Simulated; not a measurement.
TiAl2: geometry relaxation (part 1 of 2)

System: TiAl2 (6 atoms in the cell).
Method: DFT, PBE, plane waves, PAW, Ueff = 4 eV on Ti d, no spin polarisation.

The structure was made by swapping elements on the sites of another compound; it need not be a known phase. Figures and captions count atoms from 1; the log counts them from 0 in places.

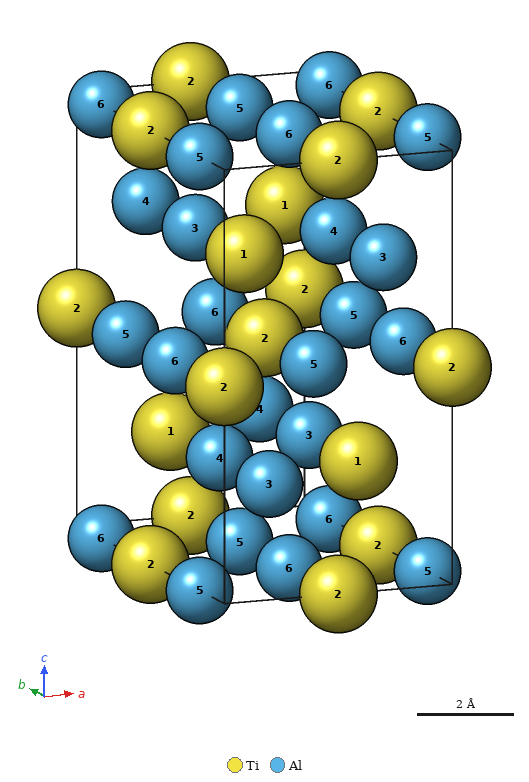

*The input geometry (spheres-only view of the cell 4 times as large as that of the calculation, set on its symmetry axes, seen slightly off an axis; atoms are numbered from 1 in the order of the input).*

Input file:
```yaml
crystal:
  lattice:
    - [0.0, 4.1774046913, 4.6594107733]
    - [2.5758318214, 0.0, 4.6594107733]
    - [2.5758318214, 4.1774046913, 0.0]
  atoms:
    - { symbol: Ti, position: [0.75, 0.75, 0.75] }
    - { symbol: Ti, position: [0.5, 0.5, 0.5] }
    - { symbol: Al, position: [0.081617234, 0.418382766, 0.081617234] }
    - { symbol: Al, position: [0.418382766, 0.081617234, 0.418382766] }
    - { symbol: Al, position: [0.168382766, 0.831617234, 0.168382766] }
    - { symbol: Al, position: [0.831617234, 0.168382766, 0.831617234] }
basis:
  ecutwfc: "18.4 Ry"
kpoints:
  mp_grid: { grid: [10, 10, 10] }
hamiltonian:
  xc: pbe
  hubbard: { sites: [{ species: Ti, l: d, u_eff: 4.0 }], double_counting: fll }
scf:
  occupations: { method: gaussian, width: 0.1 }
output:
  forces: true
  eigenvalues: true
  stress: true
relax:
  adjacent_minimum: "off"
  f_tol: 0.01
  max_steps: 60
  cell: { stress_tol: 0.1 }
```

Hardware: 1 thread of Intel Xeon (Granite Rapids), 32 GiB of memory available, shared host.

Run as:
```bash
dft run input.yaml --threads 1 --pin off --max-ram 2560MiB --backend cpu --events-out ev --progress --plain --runs-dir out
```

Log:
```
Warning: basis.ecutwfc = 250.34475346308957 eV is below the records' recommended 420 eV, and the density's cutoff is lower with it unless basis.ecutrho_ratio is high enough to keep the records' density cutoff: compare with a run at a higher cutoff
The last accepted step is kept in [file] (removed where the run ends without a failure and the disk answers)
Ti: projections on atomic orbitals take those of the free atom [Ne] 3s2 3p6 3d2 4s2, of charge +0.00 (hamiltonian.pseudopotentials.projection_atoms); the dataset's partial waves leave at most 4.1e-7 of an orbital's norm unspanned inside its sphere
Al: projections on atomic orbitals take those of the free atom [Ne] 3s2 3p1, of charge +0.00 (hamiltonian.pseudopotentials.projection_atoms); the dataset's partial waves leave at most 3.3e-8 of an orbital's norm unspanned inside its sphere
Engine: dft, x86_64-unknown-linux-gnu
Pseudopotentials: kind: paw
Pseudopotential: Ti, paw, valence charge 12, recommended cutoff 420 eV (normal), Ti.paw
Pseudopotential: Al, paw, valence charge 3, recommended cutoff 420 eV (normal), Al.paw
Functional definition: PBE
  parameter kappa = 0.804
  parameter beta = 0.06672455060314922
  exchange = pbe_x(kappa = kappa, mu = beta*pi^2/3)
  correlation = pbe_c(beta = beta)
Crystal: 6 atoms, lattice volume = 100.273 Å³
Basis set: ecut = 250.34475346308957 eV, 917 PW (Γ), exchange–correlation on 72×60×54 points (8 copies of the dense FFT grid, shifted against one another)
Bands: 24, of which v1, the nominal top of the filled ones, is band 18 counted from 1 (17 counted from 0)
Symmetry: 8 space group operations
Space group: Fddd (ITA 70), of the structure as read, at distance tolerance 4.6e-5 Å
k-points: 171 of 1000
Non-local potential: Ti, projectors of the file, l = 0: 3, l = 1: 2, l = 2: 3, l = 3: 1
Non-local potential: Al, projectors of the file, l = 0: 2, l = 1: 2, l = 2: 1
PAW form: soft (Blöchl's): semilocal exchange-correlation on the pseudo side does not see the compensation charge
PAW one-centre angular grid: Ti, 590 points (default); XC on 64 Gauss nodes
PAW one-centre angular grid: Al, 110 points (default); XC on 64 Gauss nodes
Initial density: superposition of atomic densities (chi_scale 0.1, normalization cell, long waves of neutral atoms under a Hubbard term (reshape's long-wave potential 0.00 eV rms, cloud 2.81 Å wide))
Initial wavefunctions: pseudopotential atomic-orbital guess
Functional: x = pbe(κ = 0.804, μ = 0.2195149727645171), c = pbe(β = 0.06672455060314922)
SCF iter   1: F=—  HF=-7141.062472 eV  |F-HF|=—  |Δ(HF+E_count)|=         —  Δρ=7.07e-2  dr2=6.29e0  ethr=3.10e-3  ⟨swp⟩=6.3  Hψ=20834  notcnv=0
preconditioner: auto → Kerker (q_TF=auto, 2.300 Å⁻¹)  [metal: Δε(μ)=0.008 eV  Ē_g=5.092 eV  σ=0.100 eV  W_gap=0.05  n_scr=16 (ndim 8)  ℏωp=16.6 eV  f_vac=0.000  D(μ)=5.55/eV (n_scr^D=50)]
SCF iter   2: F=—  HF=-7139.674519 eV  |F-HF|=—  |Δ(HF+E_count)|=    1.39e0  Δρ=2.33e-2  dr2=9.36e-1  ethr=3.10e-3  ⟨swp⟩=3.0  Hψ=10290  notcnv=0  defer=143
SCF iter   3: F=—  HF=-7139.780712 eV  |F-HF|=—  |Δ(HF+E_count)|=   1.06e-1  Δρ=1.44e-2  dr2=3.63e-1  ethr=2.60e-3  ⟨swp⟩=2.0  Hψ=4740  notcnv=0  defer=141
SCF iter   4: F=—  HF=-7139.785865 eV  |F-HF|=—  |Δ(HF+E_count)|=   5.15e-3  Δρ=4.46e-3  dr2=1.32e-2  ethr=1.01e-3  ⟨swp⟩=2.6  Hψ=6766  notcnv=0  defer=141
SCF iter   5: F=—  HF=-7139.806085 eV  |F-HF|=—  |Δ(HF+E_count)|=   2.02e-2  Δρ=2.56e-3  dr2=3.14e-3  ethr=3.67e-5  ⟨swp⟩=3.1  Hψ=8503  notcnv=0  defer=122
SCF iter   6: F=—  HF=-7139.822795 eV  |F-HF|=—  |Δ(HF+E_count)|=   1.67e-2  Δρ=2.78e-3  dr2=8.43e-3  ethr=8.71e-6  ⟨swp⟩=2.5  Hψ=7848  notcnv=0  defer=114
SCF iter   7: F=—  HF=-7139.827941 eV  |F-HF|=—  |Δ(HF+E_count)|=   5.15e-3  Δρ=6.56e-4  dr2=1.90e-4  ethr=8.71e-6  ⟨swp⟩=2.8  Hψ=9091  notcnv=0  defer=105
SCF iter   8: F=—  HF=-7139.828460 eV  |F-HF|=—  |Δ(HF+E_count)|=   5.20e-4  Δρ=4.06e-4  dr2=6.59e-5  ethr=5.29e-7  ⟨swp⟩=2.2  Hψ=5922  notcnv=0  defer=100
SCF iter   9: F=—  HF=-7139.828817 eV  |F-HF|=—  |Δ(HF+E_count)|=   3.57e-4  Δρ=2.39e-4  dr2=4.91e-5  ethr=1.83e-7  ⟨swp⟩=2.5  Hψ=7372  notcnv=0  defer=100
SCF iter  10: F=—  HF=-7139.828888 eV  |F-HF|=—  |Δ(HF+E_count)|=   7.14e-5  Δρ=5.11e-5  dr2=2.26e-6  ethr=1.36e-7  ⟨swp⟩=2.4  Hψ=7330  notcnv=0  defer=100
SCF iter  11: F=—  HF=-7139.828890 eV  |F-HF|=—  |Δ(HF+E_count)|=   1.70e-6  Δρ=2.85e-5  dr2=1.02e-6  ethr=6.28e-9  ⟨swp⟩=2.1  Hψ=7191  notcnv=0  defer=100
SCF iter  12: F=-7139.828890 eV  HF=-7139.828890 eV  |F-HF|=1.93e-8  |Δ(HF+E_count)|=   2.27e-7  Δρ=9.41e-6  dr2=6.98e-8  ethr=2.78e-10  ⟨swp⟩=7.0  Hψ=17882  notcnv=0
SCF 1 converged in 12 iterations: F = -7139.828890 eV  dr2 = 6.98e-8
  greatest PAW one-centre occupation: 1.024 electrons in one spin orbital (limit 2), on the Ti atom at site 1 (counted from 0), in its partial waves of l = 1
relax step   1: F+E_penalty+E_count = -7139.82889037 eV  Δ(F+E_penalty+E_count) = +0.000e0 eV  max|allowed force component| = 1.022e-1 eV/Å  Δτ_max = 0.0000 Å  P = +5.801 GPa  Ω = 100.273 Å³  (12 SCF iters, dr2 threshold 1.00e-7 eV, accepted)
Crystal: 6 atoms, lattice volume = 109.216 Å³
Basis set: ecut = 250.34475346308957 eV, 965 PW (Γ), exchange–correlation on 72×60×54 points (8 copies of the dense FFT grid, shifted against one another)
Initial density: handed on by an earlier stage of this run
Initial wavefunctions: those handed on with the density
iter 1 solved again at ethr=1.51e-4 eV; its pass at ethr=3.10e-3 eV (dr2=5.42e-2 eV) is discarded
SCF iter   1: F=—  HF=-7138.436236 eV  |F-HF|=—  |Δ(HF+E_count)|=         —  Δρ=7.60e-3  dr2=5.42e-2  ethr=1.51e-4  ⟨swp⟩=1.0  Hψ=23704  notcnv=0
preconditioner: auto → Kerker (q_TF=auto, 2.268 Å⁻¹)  [metal: Δε(μ)=0.000 eV  Ē_g=4.313 eV  σ=0.100 eV  W_gap=0.00  n_scr=16 (ndim 8)  ℏωp=15.9 eV  f_vac=0.000  D(μ)=6.08/eV (n_scr^D=58)]
SCF iter   2: F=—  HF=-7138.430297 eV  |F-HF|=—  |Δ(HF+E_count)|=   5.94e-3  Δρ=4.70e-3  dr2=2.11e-2  ethr=1.50e-4  ⟨swp⟩=3.0  Hψ=8190  notcnv=0
SCF iter   3: F=—  HF=-7138.435004 eV  |F-HF|=—  |Δ(HF+E_count)|=   4.71e-3  Δρ=3.08e-3  dr2=6.81e-3  ethr=5.85e-5  ⟨swp⟩=2.0  Hψ=4941  notcnv=0
SCF iter   4: F=—  HF=-7138.443543 eV  |F-HF|=—  |Δ(HF+E_count)|=   8.54e-3  Δρ=1.46e-3  dr2=1.46e-3  ethr=1.89e-5  ⟨swp⟩=2.2  Hψ=7275  notcnv=0
SCF iter   5: F=—  HF=-7138.445859 eV  |F-HF|=—  |Δ(HF+E_count)|=   2.32e-3  Δρ=5.63e-4  dr2=4.21e-4  ethr=4.05e-6  ⟨swp⟩=2.0  Hψ=7376  notcnv=0
SCF iter   6: F=—  HF=-7138.445866 eV  |F-HF|=—  |Δ(HF+E_count)|=   7.61e-6  Δρ=1.01e-4  dr2=1.12e-5  ethr=1.17e-6  ⟨swp⟩=2.1  Hψ=5816  notcnv=0  defer=1
SCF iter   7: F=—  HF=-7138.445873 eV  |F-HF|=—  |Δ(HF+E_count)|=   6.92e-6  Δρ=2.90e-5  dr2=7.06e-7  ethr=3.10e-8  ⟨swp⟩=2.2  Hψ=5636  notcnv=0  defer=1
SCF iter   8: F=-7138.445874 eV  HF=-7138.445874 eV  |F-HF|=6.71e-8  |Δ(HF+E_count)|=   7.87e-7  Δρ=9.94e-6  dr2=4.63e-8  ethr=1.67e-9  ⟨swp⟩=6.9  Hψ=15927  notcnv=0
SCF 2 converged in 8 iterations: F = -7138.445874 eV  dr2 = 4.63e-8
  greatest PAW one-centre occupation: 1.041 electrons in one spin orbital (limit 2), on the Ti atom at site 1 (counted from 0), in its partial waves of l = 1
relax step   2: F+E_penalty+E_count = -7138.44587415 eV  Δ(F+E_penalty+E_count) = +1.383e0 eV  max|allowed force component| = 2.851e-2 eV/Å  Δτ_max = 0.0091 Å  P = -9.815 GPa  Ω = 109.216 Å³  energy of the carried Pulay correction = -1.258e0 eV  (8 SCF iters, dr2 threshold 6.00e-7 eV, rejected (line search))
[... from here on the SCF iterations and repeated set-up lines of each step are left out, up to the last step ...]
SCF 3 converged in 12 iterations: F = -7139.428587 eV  dr2 = 1.03e-11
relax step   3: F+E_penalty+E_count = -7139.42858749 eV  Δ(F+E_penalty+E_count) = +4.003e-1 eV  max|allowed force component| = 3.042e-2 eV/Å  Δτ_max = 0.0055 Å  P = -0.124 GPa  Ω = 103.568 Å³  energy of the carried Pulay correction = -4.761e-1 eV  (12 SCF iters, accepted)
SCF 4 converged in 5 iterations: F = -7139.424110 eV  dr2 = 3.93e-7
relax step   4: F+E_penalty+E_count = -7139.42411024 eV  Δ(F+E_penalty+E_count) = +4.477e-3 eV  max|allowed force component| = 1.650e-2 eV/Å  Δτ_max = 0.0014 Å  P = -0.132 GPa  Ω = 103.606 Å³  energy of the carried Pulay correction = -4.816e-1 eV  (5 SCF iters, dr2 threshold 6.00e-7 eV, accepted)
SCF 5 converged in 6 iterations: F = -7139.431102 eV  dr2 = 1.24e-7
relax step   5: F+E_penalty+E_count = -7139.43110228 eV  Δ(F+E_penalty+E_count) = -6.992e-3 eV  max|allowed force component| = 4.907e-4 eV/Å  Δτ_max = 0.0019 Å  P = +0.016 GPa  Ω = 103.560 Å³  energy of the carried Pulay correction = -4.750e-1 eV  (6 SCF iters, dr2 threshold 3.81e-7 eV, accepted)
SCF 6 converged in 11 iterations: F = -7139.921767 eV  dr2 = 2.78e-11
relax step   6: F+E_penalty+E_count = -7139.92176692 eV  Δ(F+E_penalty+E_count) = -4.907e-1 eV  max|allowed force component| = 5.906e-3 eV/Å  Δτ_max = 0.0000 Å  P = +2.782 GPa  Ω = 103.560 Å³  stress off target by 3.36e0 GPa  SCF on the basis re-selected at this cell (its energy is not comparable with the rows above)  (11 SCF iters)
SCF 7 converged in 6 iterations: F = -7139.720333 eV  dr2 = 3.88e-7
relax step   7: F+E_penalty+E_count = -7139.72033309 eV  Δ(F+E_penalty+E_count) = +2.014e-1 eV  max|allowed force component| = 2.047e-4 eV/Å  Δτ_max = 0.0000 Å  P = +0.621 GPa  Ω = 105.093 Å³  energy of the carried Pulay correction = -2.192e-1 eV  (6 SCF iters, dr2 threshold 6.00e-7 eV, accepted)
SCF 8 converged in 6 iterations: F = -7139.657333 eV  dr2 = 3.61e-8
relax step   8: F+E_penalty+E_count = -7139.65733347 eV  Δ(F+E_penalty+E_count) = +6.300e-2 eV  max|allowed force component| = 6.444e-3 eV/Å  Δτ_max = 0.0006 Å  P = +0.035 GPa  Ω = 105.550 Å³  energy of the carried Pulay correction = -2.832e-1 eV  (6 SCF iters, dr2 threshold 6.00e-7 eV, accepted)
SCF 9 converged in 6 iterations: F = -7139.652030 eV  dr2 = 8.56e-9
relax step   9: F+E_penalty+E_count = -7139.65203033 eV  Δ(F+E_penalty+E_count) = +5.303e-3 eV  max|allowed force component| = 2.054e-3 eV/Å  Δτ_max = 0.0010 Å  P = +0.002 GPa  Ω = 105.592 Å³  energy of the carried Pulay correction = -2.885e-1 eV  (6 SCF iters, dr2 threshold 4.60e-8 eV, accepted)
SCF 10 converged in 10 iterations: F = -7139.943399 eV  dr2 = 7.89e-11
relax step  10: F+E_penalty+E_count = -7139.94339913 eV  Δ(F+E_penalty+E_count) = -2.914e-1 eV  max|allowed force component| = 2.888e-3 eV/Å  Δτ_max = 0.0000 Å  P = +0.959 GPa  Ω = 105.592 Å³  stress off target by 1.39e0 GPa  SCF on the basis re-selected at this cell (its energy is not comparable with the rows above)  (10 SCF iters)
SCF 11 converged in 6 iterations: F = -7139.844916 eV  dr2 = 1.39e-7
relax step  11: F+E_penalty+E_count = -7139.84491619 eV  Δ(F+E_penalty+E_count) = +9.848e-2 eV  max|allowed force component| = 1.609e-3 eV/Å  Δτ_max = 0.0004 Å  P = +0.161 GPa  Ω = 106.323 Å³  energy of the carried Pulay correction = -1.016e-1 eV  (6 SCF iters, dr2 threshold 6.00e-7 eV, accepted)
SCF 12 converged in 6 iterations: F = -7139.824700 eV  dr2 = 1.11e-9
relax step  12: F+E_penalty+E_count = -7139.82470026 eV  Δ(F+E_penalty+E_count) = +2.022e-2 eV  max|allowed force component| = 1.140e-3 eV/Å  Δτ_max = 0.0003 Å  P = +0.011 GPa  Ω = 106.472 Å³  energy of the carried Pulay correction = -1.219e-1 eV  (6 SCF iters, dr2 threshold 6.91e-8 eV, accepted)
SCF 13 converged in 8 iterations: F = -7139.948684 eV  dr2 = 1.58e-10
relax step  13: F+E_penalty+E_count = -7139.94868357 eV  Δ(F+E_penalty+E_count) = -1.240e-1 eV  max|allowed force component| = 3.819e-4 eV/Å  Δτ_max = 0.0000 Å  P = +0.228 GPa  Ω = 106.472 Å³  stress off target by 5.11e-1 GPa  SCF on the basis re-selected at this cell (its energy is not comparable with the rows above)  (8 SCF iters)
SCF 14 converged in 6 iterations: F = -7139.921148 eV  dr2 = 5.29e-8
relax step  14: F+E_penalty+E_count = -7139.92114806 eV  Δ(F+E_penalty+E_count) = +2.754e-2 eV  max|allowed force component| = 1.996e-4 eV/Å  Δτ_max = 0.0004 Å  P = +0.020 GPa  Ω = 106.670 Å³  energy of the carried Pulay correction = -2.796e-2 eV  (6 SCF iters, dr2 threshold 6.00e-7 eV, accepted)
SCF 15 converged in 9 iterations: F = -7139.946339 eV  dr2 = 1.04e-11
relax step  15: F+E_penalty+E_count = -7139.94633904 eV  Δ(F+E_penalty+E_count) = -2.519e-2 eV  max|allowed force component| = 2.182e-3 eV/Å  Δτ_max = 0.0000 Å  P = +0.061 GPa  Ω = 106.670 Å³  stress off target by 2.21e-1 GPa  SCF on the basis re-selected at this cell (its energy is not comparable with the rows above)  (9 SCF iters)
SCF 16 converged in 4 iterations: F = -7139.939252 eV  dr2 = 1.11e-7
relax step  16: F+E_penalty+E_count = -7139.93925213 eV  Δ(F+E_penalty+E_count) = +7.087e-3 eV  max|allowed force component| = 2.458e-4 eV/Å  Δτ_max = 0.0007 Å  P = +0.001 GPa  Ω = 106.717 Å³  energy of the carried Pulay correction = -7.186e-3 eV  (4 SCF iters, dr2 threshold 1.23e-7 eV, accepted)
SCF 17 converged in 8 iterations: F = -7139.947413 eV  dr2 = 1.53e-10
relax step  17: F+E_penalty+E_count = -7139.94741299 eV  Δ(F+E_penalty+E_count) = -8.161e-3 eV  max|allowed force component| = 1.738e-3 eV/Å  Δτ_max = 0.0000 Å  P = +0.018 GPa  Ω = 106.717 Å³  stress off target by 1.06e-1 GPa  SCF on the basis re-selected at this cell (its energy is not comparable with the rows above)  (8 SCF iters)
SCF 18 converged in 5 iterations: F = -7139.945576 eV  dr2 = 1.24e-8
relax step  18: F+E_penalty+E_count = -7139.94557615 eV  Δ(F+E_penalty+E_count) = +1.837e-3 eV  max|allowed force component| = 1.271e-4 eV/Å  Δτ_max = 0.0005 Å  P = -0.002 GPa  Ω = 106.728 Å³  energy of the carried Pulay correction = -1.864e-3 eV  (5 SCF iters, dr2 threshold 2.83e-8 eV, accepted)
iter 1 solved again at ethr=5.94e-8 eV; its pass at ethr=3.10e-3 eV (dr2=2.14e-5 eV) is discarded
SCF iter   1: F=—  HF=-7139.946870 eV  |F-HF|=—  |Δ(HF+E_count)|=         —  Δρ=1.79e-5  dr2=2.33e-7  ethr=5.94e-8  ⟨swp⟩=3.0  Hψ=30458  notcnv=0
preconditioner: auto → Kerker (q_TF=auto, 2.276 Å⁻¹)  [metal: Δε(μ)=0.009 eV  Ē_g=4.391 eV  σ=0.100 eV  W_gap=0.05  n_scr=16 (ndim 8)  ℏωp=16.1 eV  f_vac=0.000  D(μ)=5.74/eV (n_scr^D=58)]
SCF iter   2: F=—  HF=-7139.946870 eV  |F-HF|=—  |Δ(HF+E_count)|=   6.93e-7  Δρ=9.01e-6  dr2=8.57e-8  ethr=6.48e-10  ⟨swp⟩=2.1  Hψ=6674  notcnv=0
SCF iter   3: F=—  HF=-7139.946871 eV  |F-HF|=—  |Δ(HF+E_count)|=   1.20e-7  Δρ=7.24e-6  dr2=4.10e-8  ethr=2.38e-10  ⟨swp⟩=2.2  Hψ=5524  notcnv=0
SCF iter   4: F=—  HF=-7139.946871 eV  |F-HF|=—  |Δ(HF+E_count)|=   9.15e-8  Δρ=4.90e-6  dr2=2.08e-8  ethr=1.14e-10  ⟨swp⟩=2.0  Hψ=7255  notcnv=0
SCF iter   5: F=—  HF=-7139.946871 eV  |F-HF|=—  |Δ(HF+E_count)|=   3.37e-9  Δρ=1.09e-6  dr2=8.56e-10  ethr=5.77e-11  ⟨swp⟩=2.3  Hψ=6176  notcnv=0
SCF iter   6: F=-7139.946871 eV  HF=-7139.946871 eV  |F-HF|=7.64e-11  |Δ(HF+E_count)|=   1.20e-9  Δρ=4.63e-7  dr2=1.34e-10  ethr=1.00e-12  ⟨swp⟩=4.5  Hψ=13231  notcnv=0
SCF 19 converged in 6 iterations: F = -7139.946871 eV  dr2 = 1.34e-10
relax step  19: F+E_penalty+E_count = -7139.94687071 eV  Δ(F+E_penalty+E_count) = -1.295e-3 eV  max|allowed force component| = 8.591e-4 eV/Å  Δτ_max = 0.0000 Å  P = +0.009 GPa  Ω = 106.728 Å³  stress off target by 6.05e-2 GPa  SCF on the basis re-selected at this cell (its energy is not comparable with the rows above)  (6 SCF iters)
```

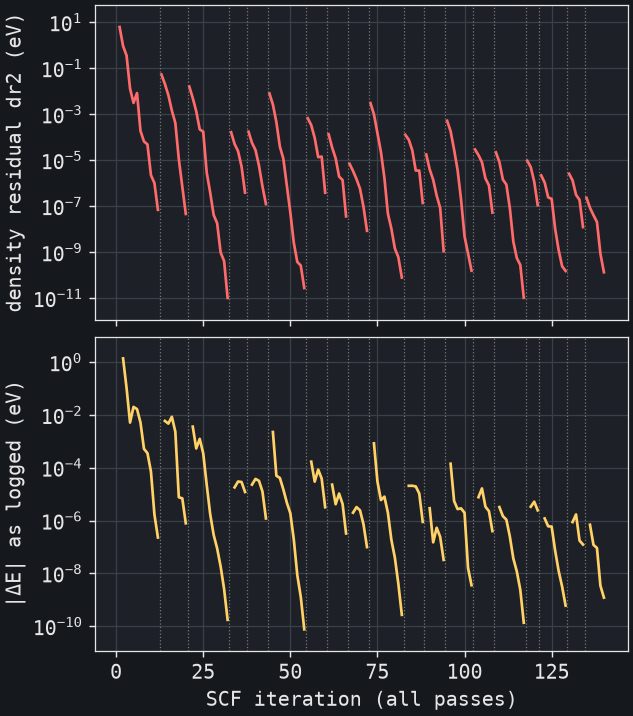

*Convergence of the self-consistent field: density residual dr2 and size of the energy change against the SCF iteration. The dotted lines part the SCF passes of the relaxation: geometry steps, rejected trials and re-solves on a re-selected basis.*

The 19 passes take 4 to 12 iterations each, 140 in all.

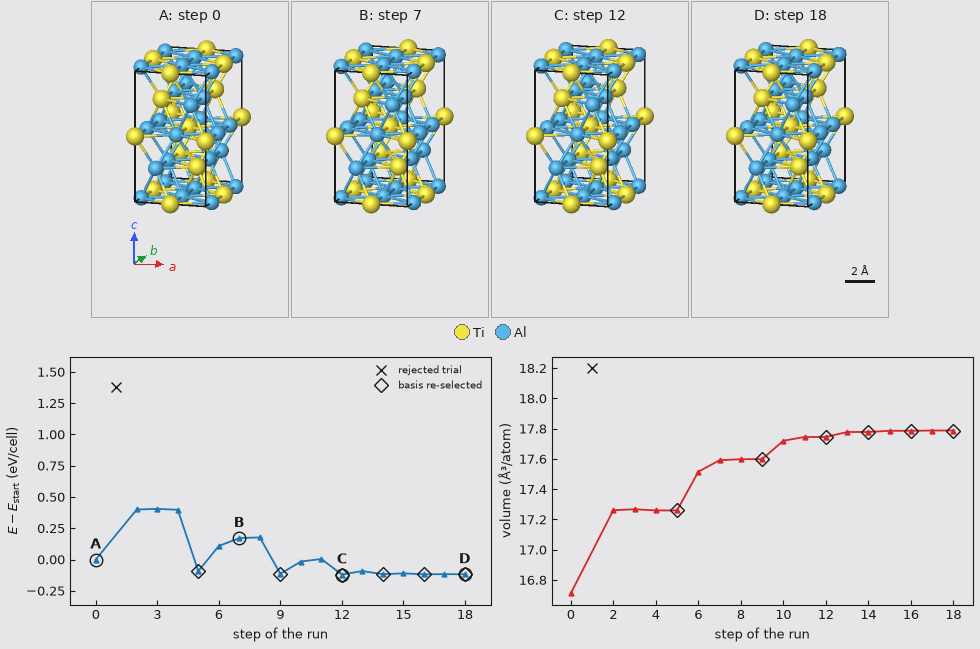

*Frames of the relaxation (ball-and-stick view of the cell 4 times as large as that of the calculation, set on its symmetry axes, seen slightly off an axis) above the curves, on which the letters mark them (the first geometry is step 0 here and step 1 in the log).*
